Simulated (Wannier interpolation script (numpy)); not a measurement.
# Anomalous Hall conductivity of Ni by two programs

Nickel (Ni) in the cubic space group Fm3̄m; a = 3.524 Å. The same cell went through two programs with PBEsol and spin–orbit coupling: the unnamed code with norm-conserving potentials and a cutoff of 1070 eV, Quantum ESPRESSO with norm-conserving potentials and 1129 eV. Both sets of Wannier functions (7 × 7 × 7 k-points) were summed by one script, so the plot compares the states and their Wannier functions, not the sum. Counted along the magnetisation, which points along a cube edge, with Fermi occupations at 300 K.

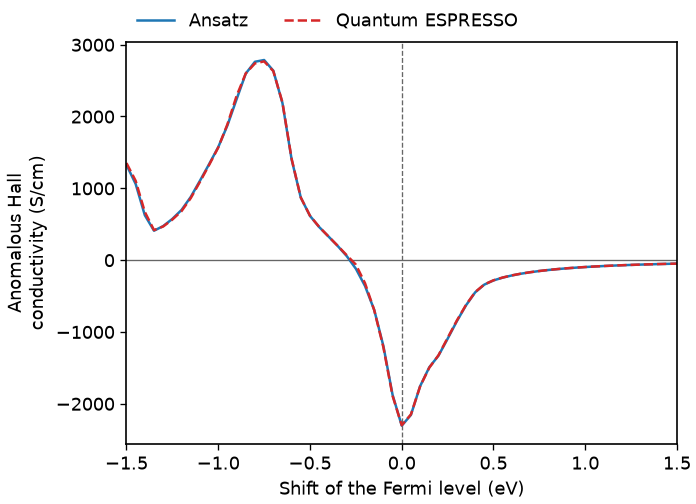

At the Fermi level the anomalous Hall conductivity is −2310 with the unnamed code and −2300 S/cm with Quantum ESPRESSO. Over the range shown the curves lie at most 57 S/cm apart, at −0.25 eV, or 2 % of the largest value. What impurities add to the effect isn't part of this sum.

Unless a measurement is named, the values are calculated.

Wall times in the study that this comes from, which may hold more runs than are used here (PBEsol, spin-orbit, Ni, 1 atom), on shared hosts:

| program | run | k-mesh | cutoff | hardware | wall time |
| --- | --- | --- | --- | --- | --- |
| Wannier interpolation script | sums over meshes up to 154×154×154 | 7×7×7 | 1070 eV | 4 threads of Arm Neoverse N1 | 3.6 min |
| Quantum ESPRESSO's pw.x | SCF | 10×10×10 | 1129.3 eV | 4 MPI ranks of Arm Neoverse N1 | 50 s |
| Quantum ESPRESSO's pw.x | states at fixed density | 7×7×7 | 1129.3 eV | 4 MPI ranks of Arm Neoverse N1 | 2.6 min |
| Wannier interpolation script | sums over meshes up to 154×154×154 | 7×7×7 | 1129.3 eV | 4 threads of Arm Neoverse N1 | 3.1 min |

Each time is that of one step. Some steps read the files of earlier runs, which need not all be listed here.
